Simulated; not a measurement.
**Single-point calculation, with input and output: AlGaN2**

AlGaN2 (Cm, 8 atoms in the cell), computed with DFT LDA, scalar-relativistic, plane waves, PAW, PAW set soft_1, no spin polarisation.

The structure derives from a Materials Project entry. Figures and captions count atoms from 1; the log counts them from 0 in places.

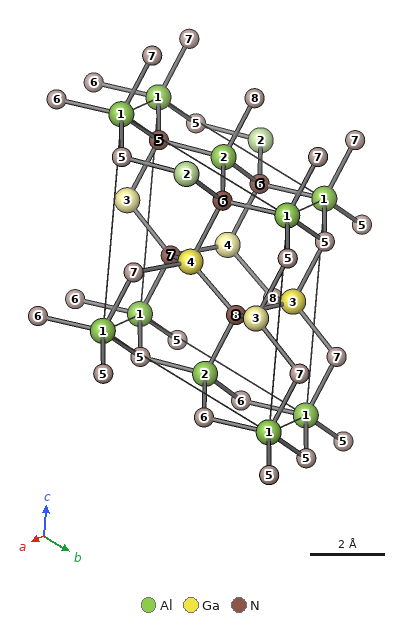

*The input geometry (ball-and-stick view of the cell of the calculation, seen slightly off an axis; neighbours outside the cell are drawn fainter; atoms are numbered from 1 in the order of the input).*

Near neighbours in the crystal (not all of them lie inside the picture): Al has 4 N at 1.88 to 1.89 Å; Ga has 4 N at 1.91 to 1.96 Å; N has 3 Al at 1.89 Å and 1 Ga at 1.93 to 1.96 Å; N has 1 Al at 1.88 to 1.89 Å and 3 Ga at 1.91 to 1.92 Å.

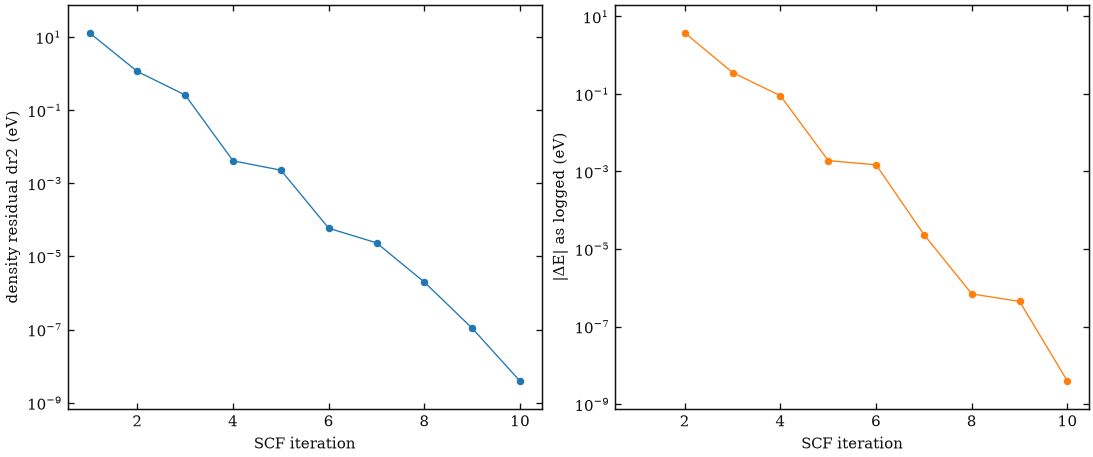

*Convergence of the self-consistent field: density residual dr2 and size of the energy change against the SCF iteration.*

The residual falls at every step.

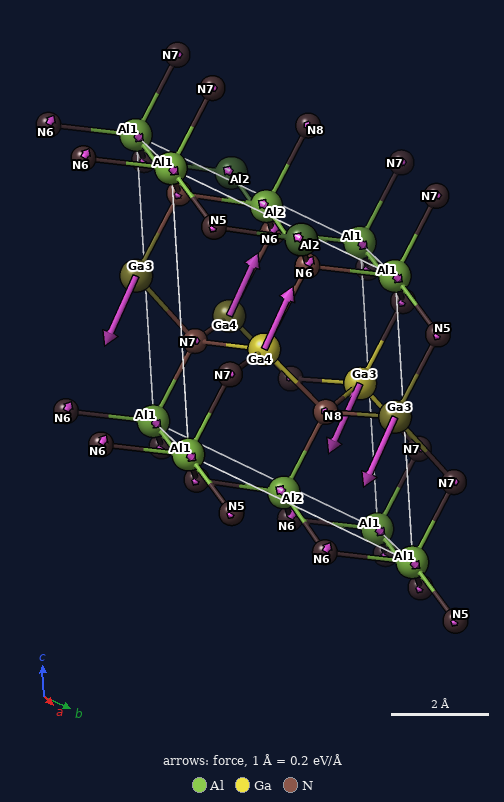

*Forces on the atoms as pink arrows (ball-and-stick view of the cell of the calculation, seen slightly off an axis; neighbours outside the cell are drawn fainter; atoms are numbered from 1 in the order of the input).*

The largest act on Ga3 (0.33 eV/Å); Ga4 (0.29 eV/Å). The geometry is not a stationary point of this energy.

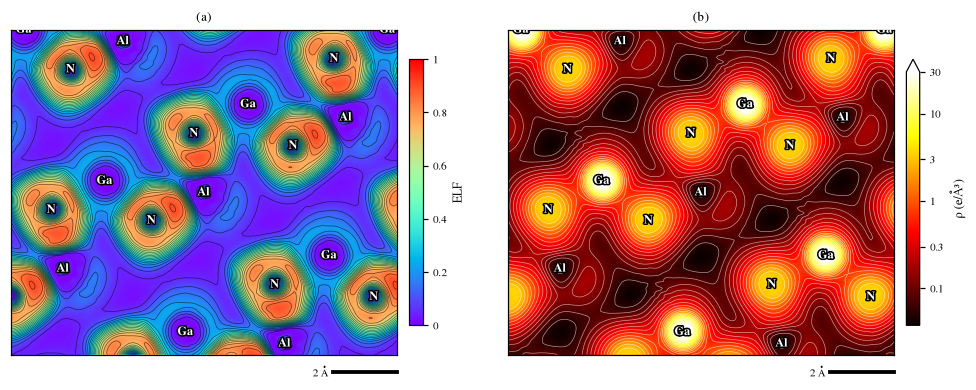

*(a) electron localisation function; (b) valence charge density (pseudo) on the (010) plane of the conventional cell.*

Atoms in the plane: Al, Ga and N. Ga–N (1.93 Å): ρ is about 0.76 e/Å³ halfway; the ELF is about 0.45 at the midpoint. Ga–N (1.93 Å): the density is about 0.76 e/Å³ at the midpoint; the ELF is about 0.45 at the midpoint. Away from the nuclei the density in this plane falls to 0.04 e/Å³ at its lowest. In a PAW calculation such maps are meaningful between the atoms, not at the nuclei.

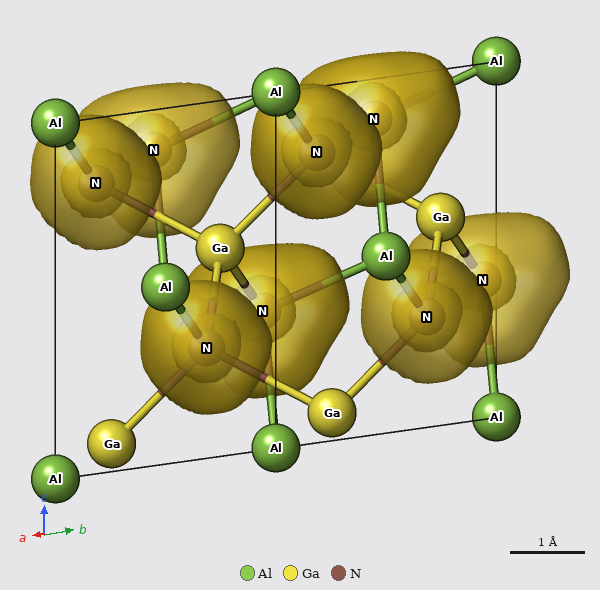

*Isosurface of the electron localisation function at 0.7 (yellow), seen along [110]. Only the valence region is drawn (cores and ρ < 0.01 e/Å³ removed). Sticks mark near contacts. The outline is the cell set on symmetry axes.*

Values along the shortest contacts: Ga–N (1.91 Å): the ELF is about 0.50 at the midpoint.

The input and output of the run follow.

## The input
```yaml
crystal:
  lattice:
    - [-3.1189806627, 0.0, 0.0]
    - [0.0, 5.4022329756, 0.0]
    - [1.5594903313, -2.7011164878, -5.0529358919]
  atoms:
    - { symbol: Al, position: [0.0005073542, -0.0020347983, 0.0010147084] }
    - { symbol: Al, position: [0.5000261982, 0.5025683507, 5.23964e-05] }
    - { symbol: Ga, position: [0.2550422015, 0.9213338005, 0.510084403] }
    - { symbol: Ga, position: [0.7477901752, 0.4148319095, 0.4955803504] }
    - { symbol: "N", position: [0.4458403481, 0.1126813852, 0.8916806963] }
    - { symbol: "N", position: [0.9412459027, 0.607738199, 0.8824918053] }
    - { symbol: "N", position: [0.1863085796, 0.18385569, 0.3726171593] }
    - { symbol: "N", position: [0.6868392305, 0.6892921202, 0.3736784609] }
basis:
  ecutwfc: 520.0
kpoints:
  mp_grid: { grid: [8, 8, 8] }
hamiltonian:
  xc: lda
  pseudopotentials: { kind: paw, paw: { folder: soft_1 } }
scf:
  occupations: { method: gaussian, width: 0.05 }
output:
  forces: true
  stress: true
  eigenvalues: true
  write_density: true
  write_potential: true
  elf: true
  volumetric_format: npy
```

Command:
```bash
dft run input.yaml --threads 2 --pin off --max-ram 4096MiB --backend cpu --events-out ev --progress --plain --runs-dir out
```

## What the program printed
```
Warning: [file] the record states the generating functional pbe (its physics header spells it `PBE`), which answers neither for hamiltonian.xc's functional nor for the lda family's — results may be inconsistent (PPs are generated against a specific XC)
Warning: [file] the record states the generating functional pbe (its physics header spells it `PBE`), which answers neither for hamiltonian.xc's functional nor for the lda family's — results may be inconsistent (PPs are generated against a specific XC)
Warning: [file] the record states the generating functional pbe (its physics header spells it `PBE`), which answers neither for hamiltonian.xc's functional nor for the lda family's — results may be inconsistent (PPs are generated against a specific XC)
Engine: dft, aarch64-unknown-linux-gnu
Pseudopotentials: kind: paw
Pseudopotential: Al, paw, valence charge 3, recommended cutoff 420 eV (normal), [file]
Pseudopotential: Ga, paw, valence charge 13, recommended cutoff 420 eV (normal), [file]
Pseudopotential: N, paw, valence charge 5, recommended cutoff 420 eV (normal), [file]
Functional definition: SPW92
  exchange = slater_x
  correlation = pw_c
Crystal: 8 atoms, lattice volume = 85.139 Å³
Basis set: ecut = 520 eV, 2245 PW (Γ)
Bands: 34, of which v1, the nominal top of the filled ones, is band 26 counted from 1 (25 counted from 0)
Symmetry: 2 space group operations
Space group: Cm (ITA 8), of the structure as read, at distance tolerance 4.4e-5 Å
k-points: 150 of 512 (time reversal used)
Non-local potential: Al, projectors of the file, l = 0: 2, l = 1: 2, l = 2: 1
Non-local potential: Ga, projectors of the file, l = 0: 2, l = 1: 2, l = 2: 3, l = 3: 1
Non-local potential: N, projectors of the file, l = 0: 2, l = 1: 2, l = 2: 1
PAW form: soft (Blöchl's): semilocal exchange-correlation on the pseudo side does not see the compensation charge
PAW frozen core: Al, regenerated for the run's functional, and the local potential with it (the file was generated under x = pbe(κ = 0.804, μ = 0.2195149727645171), c = pbe(β = 0.06672455060314922))
PAW frozen core: Ga, regenerated for the run's functional, and the local potential with it (the file was generated under x = pbe(κ = 0.804, μ = 0.2195149727645171), c = pbe(β = 0.06672455060314922))
PAW frozen core: N, regenerated for the run's functional, and the local potential with it (the file was generated under x = pbe(κ = 0.804, μ = 0.2195149727645171), c = pbe(β = 0.06672455060314922))
PAW one-centre angular grid: Al, 110 points (default); XC on 64 Gauss nodes
PAW one-centre angular grid: Ga, 590 points (default); XC on 64 Gauss nodes
PAW one-centre angular grid: N, 110 points (default); XC on 64 Gauss nodes
Initial density: superposition of atomic densities (chi_scale 0.1, normalization cell, long waves kept (reshape's long-wave potential 0.13 eV rms))
Initial wavefunctions: pseudopotential atomic-orbital guess
Functional: x = slater, c = lda
SCF iter   1: F=—  HF=-9948.058855 eV  |F-HF|=—  |Δ(HF+E_count)|=         —  Δρ=1.24e-1  dr2=1.29e1  ethr=3.10e-3  ⟨swp⟩=6.2  Hψ=21407  notcnv=0  defer=5
preconditioner: auto → Resta (q_TF=auto, 2.513 Å⁻¹)  ε∞=4.0  [insulator: Δε(μ)=4.150 eV  Ē_g=16.653 eV  σ=0.050 eV  W_gap=1.00  n_scr=22 (ndim 8)  ℏωp=29.0 eV  f_vac=0.000  D(μ)=0.00/eV (n_scr^D=0)  ε∞_Penn≈4.0]
SCF iter   2: F=—  HF=-9944.298249 eV  |F-HF|=—  |Δ(HF+E_count)|=    3.76e0  Δρ=4.70e-2  dr2=1.13e0  ethr=3.10e-3  ⟨swp⟩=3.0  Hψ=11678  notcnv=0  defer=445
SCF iter   3: F=—  HF=-9943.943168 eV  |F-HF|=—  |Δ(HF+E_count)|=   3.55e-1  Δρ=2.02e-2  dr2=2.57e-1  ethr=2.17e-3  ⟨swp⟩=2.0  Hψ=5600  notcnv=0  defer=445
SCF iter   4: F=—  HF=-9943.853419 eV  |F-HF|=—  |Δ(HF+E_count)|=   8.97e-2  Δρ=2.42e-3  dr2=4.09e-3  ethr=4.95e-4  ⟨swp⟩=3.0  Hψ=9246  notcnv=0  defer=445
SCF iter   5: F=—  HF=-9943.855316 eV  |F-HF|=—  |Δ(HF+E_count)|=   1.90e-3  Δρ=2.34e-3  dr2=2.27e-3  ethr=7.86e-6  ⟨swp⟩=2.0  Hψ=9297  notcnv=0  defer=445
SCF iter   6: F=—  HF=-9943.853838 eV  |F-HF|=—  |Δ(HF+E_count)|=   1.48e-3  Δρ=3.11e-4  dr2=5.87e-5  ethr=4.36e-6  ⟨swp⟩=2.0  Hψ=7711  notcnv=0  defer=445
SCF iter   7: F=—  HF=-9943.853862 eV  |F-HF|=—  |Δ(HF+E_count)|=   2.35e-5  Δρ=1.67e-4  dr2=2.34e-5  ethr=1.13e-7  ⟨swp⟩=2.0  Hψ=8966  notcnv=0  defer=445
SCF iter   8: F=—  HF=-9943.853861 eV  |F-HF|=—  |Δ(HF+E_count)|=   6.93e-7  Δρ=5.60e-5  dr2=1.97e-6  ethr=4.50e-8  ⟨swp⟩=3.0  Hψ=8551  notcnv=0  defer=445
SCF iter   9: F=—  HF=-9943.853861 eV  |F-HF|=—  |Δ(HF+E_count)|=   4.42e-7  Δρ=1.01e-5  dr2=1.08e-7  ethr=3.79e-9  ⟨swp⟩=2.1  Hψ=6610  notcnv=0  defer=445
SCF iter  10: F=-9943.853861 eV  HF=-9943.853861 eV  |F-HF|=1.78e-9  |Δ(HF+E_count)|=   3.88e-9  Δρ=2.22e-6  dr2=3.87e-9  ethr=1.92e-10  ⟨swp⟩=14.1  Hψ=32663  notcnv=0
SCF 1 converged in 10 iterations: F = -9943.853861 eV  dr2 = 3.87e-9
  greatest PAW one-centre occupation: 0.996 electrons in one spin orbital (limit 2), on the Ga atom at site 3 (counted from 0), in its partial waves of l = 2
SCF converged after 10 iterations
Free energy (F): -9943.853861 eV
Harris-Foulkes:  -9943.853861 eV  (|F-HF|=1.78e-9)
Internal energy: -9943.853861 eV  (E = F + TS)
E sigma→0 (E₀):  -9943.853861 eV
Fermi energy:    10.085550 eV
--- Per-component energies (eV) ---
  E_band       = 1.295208
  E_kinetic    = 796.950506
  E_local      = -3994.008901  (includes V_loc(G=0)·N_el)
  E_nonlocal   = -9.325106
  E_hartree    = 2308.366498
  E_xc         = -439.919793
  E_vxc        = -476.547443  (∫ρ·V_xc dr)
  E_paw        = -5208.816312  (= ΣΔE_a)
  E_vpaw       = -932.506637  (= ΣTr[D̂ρ^β])
  E_aug_tail   = -0.000135  (compensation charges beyond the density's cutoff)
  E_ewald      = -3400.989191
  E_core_change = 3.888572  (= ΣΔE_core)
  E_smearing   = -0.000000  (= −TS)
  E_closure    = -0.000000  (closes the sum)
  Σ components = -9943.853861   (vs F -9943.853861, Δ=0.00e0)
--- Forces (eV/Å), atoms counted from 1 ---
  atom   1  Al     0.00000000     0.04425972     0.00964569
  atom   2  Al    -0.00000000    -0.04550914    -0.00613658
  atom   3  Ga     0.00000000     0.01915995     0.32644968
  atom   4  Ga    -0.00000000    -0.01567378    -0.29444794
  atom   5  N      0.00000000    -0.00156161     0.02972143
  atom   6  N     -0.00000000     0.00221838    -0.04953265
  atom   7  N     -0.00000000     0.02146019    -0.01244548
  atom   8  N     -0.00000000    -0.02435292    -0.00326740
  max |Σ_I F_I| component: 1.33e-5 eV/Å
--- Stress (GPa, compression-positive) ---
       -0.014611      -0.000000       0.000000
       -0.000000      -0.040851      -0.003317
        0.000000      -0.003319       0.008527
  P = ⅓ Tr σ = -0.0156 GPa (-0.156 kbar)
--- Band table (eV; the first three rows and the last of 150) ---
  k-point 0: bands = ["-7.1841", "-6.1092", "-5.8876", "-5.2420", "-4.7629", "-4.7626", "-4.6581", "-4.6044", "-4.4711", "-4.4700", "-4.4095", "-3.8249", "-3.5517", "-3.0033", "1.7035", "1.8118", "2.6900", "6.5377", "6.6293", "6.8636", "7.0724", "7.4044", "7.4063", "8.4239", "8.5417", "8.5429", "11.6280", "13.0540", "13.6195", "14.1793", "16.3582", "17.5570", "18.3049", "18.8628"]
  k-point 1: bands = ["-7.1328", "-6.1129", "-5.9062", "-5.2657", "-4.7629", "-4.7626", "-4.6567", "-4.6041", "-4.4713", "-4.4702", "-4.4094", "-3.8097", "-3.6865", "-2.9947", "1.7925", "2.0197", "2.8325", "6.1330", "6.4297", "7.0854", "7.1486", "7.4286", "7.4311", "8.0362", "8.5152", "8.5164", "11.9491", "12.9209", "13.9133", "14.2202", "16.3242", "17.7559", "18.2041", "18.7899"]
  k-point 2: bands = ["-6.9893", "-6.1224", "-5.9677", "-5.3186", "-4.7630", "-4.7627", "-4.6532", "-4.6033", "-4.4718", "-4.4707", "-4.4093", "-3.9948", "-3.7724", "-2.9742", "1.9346", "2.6965", "3.1883", "5.4449", "6.2038", "6.9602", "7.1640", "7.3656", "7.4938", "7.4970", "8.4454", "8.4466", "12.6182", "13.0676", "14.1219", "14.3134", "16.3531", "17.7284", "17.9576", "19.0089"]
  k-point 149: bands = ["-6.1312", "-6.1146", "-5.3822", "-5.2628", "-4.6609", "-4.6459", "-4.6117", "-4.5937", "-4.4179", "-4.4031", "-3.7787", "-3.7697", "-2.9749", "-2.9714", "1.9075", "1.9668", "3.1832", "3.1916", "5.4277", "5.4627", "6.1833", "6.2259", "6.9288", "7.0029", "7.3604", "7.3792", "13.0536", "13.0773", "14.1166", "14.1288", "16.3032", "16.4043", "17.7061", "17.7736"]
```

## Key numbers

```csv
quantity,value
outcome,converged
space group (tolerance 0.01 Å),Cm (8)
electrons treated,52
free energy,−9943.8539 eV
Fermi energy,10.086 eV
gap on the k-point mesh,3.09 eV
pressure,−0.02 GPa
largest force (length of the vector),0.327 eV/Å
hardware,"2 threads of Arm Neoverse N1, 98 GiB of memory available, shared host"
wall time,72 s (CPU time 2.4 min)
peak memory,0.65 GiB
```

The program warns: the PAW datasets were made with another functional.
